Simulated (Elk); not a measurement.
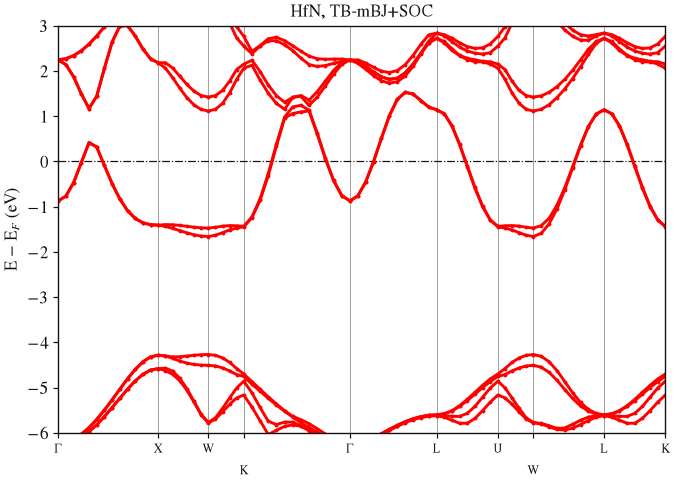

Band structure. Energies are counted from the Fermi level. The path runs straight from each named point to the next.

Which Bravais lattice do the labels of the path belong to?

A face-centred cubic lattice: the path Γ–X–W–K–Γ–L–U–W–L–K runs through the special points of its Brillouin zone.

System: zincblende HfN, space group F-43m (No. 216), 2 atoms in the primitive cell.

Space group F-43m (No. 216). a = 4.910 Å, b = 4.910 Å, c = 4.910 Å, α = 90.00°, β = 90.00°, γ = 90.00°
| atom | site | symmetry | x | y | z |
| --- | --- | --- | --- | --- | --- |
| Hf | 4a | -43m | 0.0000 | 0.0000 | 0.0000 |
| N | 4d | -43m | 0.2500 | 0.2500 | 0.7500 |

Method: TB-mBJ, all-electron APW+lo, spin-orbit coupling, no magnetisation, 6×6×6 k mesh, Fermi-Dirac smearing of 0.05 eV (Elk 11.2.3 (patched build)).

Is there a gap at the Fermi level?

A metal: 2 spinor bands cross the Fermi level along this path (the two partners of a degenerate pair count as two).

Which levels at L lie nearest to the Fermi level?

At L the nearest levels lie 5.60 eV below and 1.14 eV above the Fermi level.

On which lines of the path do bands cross the Fermi level?

Bands cross the Fermi level on Γ–X, K–Γ, Γ–L, L–U, W–L and L–K, and not on X–W, W–K and U–W.

The k mesh is coarse (spacing up to 0.37 Å⁻¹), so the values aren't converged. This is a model potential without an energy functional, so only levels have meaning. The usual form of HfN is rocksalt. Bands are joined in order of energy, so crossings between the computed points show as kinks or gaps.

The TB-mBJ band structure with spin-orbit coupling behind this (2 atoms in its input) took 9.5 min of wall time on 2 threads of Arm Neoverse V1. Command: `OMP_NUM_THREADS=2 elk`. The host was shared, so the time is rough.
